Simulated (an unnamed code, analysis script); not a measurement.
# Ni₃Sn₂S₂: fixed-moment calculation

Ni₃Sn₂S₂ in the trigonal space group R3̄m; a = 5.459 Å and c = 13.169 Å. The total spin moment was held at a series of values (the cell holds 7 atoms), calculated in the unnamed code with the LDA functional (a plane-wave cutoff of 420 eV and 9 × 9 × 9 k-points). The second plot shows the slope dE/dM, which is the magnetic field needed to hold each moment (1 meV/μB is 17.3 T). Energies count from the state without a moment.

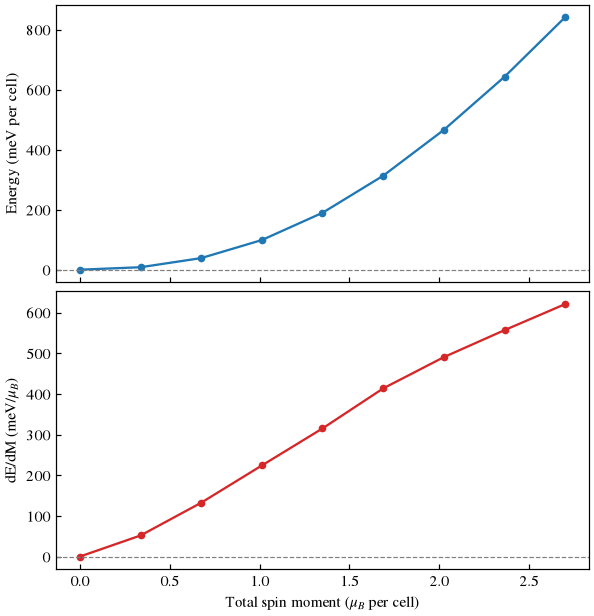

The energy is lowest without a moment, so the crystal doesn't turn ferromagnetic by itself at this level. A moment of 0.34 μB per cell costs 8.2 meV and takes a field of about 900 T to hold. Antiferromagnetic orders need runs of their own, so this doesn't tell whether one of them lies lower.

Wall times in the study that this comes from, which may hold more runs than are used here (unnamed code, SCF, Ni3Sn2S2, 7 atoms, k-mesh 9×9×9, cutoff 420 eV), on shared hosts:

| level | hardware | runs | wall time |
| --- | --- | --- | --- |
| LDA, spin-polarised | 4 threads of Arm Neoverse V2 | 1 | 22 s |
| LDA | 1 thread of Arm Neoverse V2 | 2 | 25 to 26 s each |
| LDA, spin-polarised | 1 thread of Arm Neoverse V2 | 12 | 75 s to 3.9 min each |
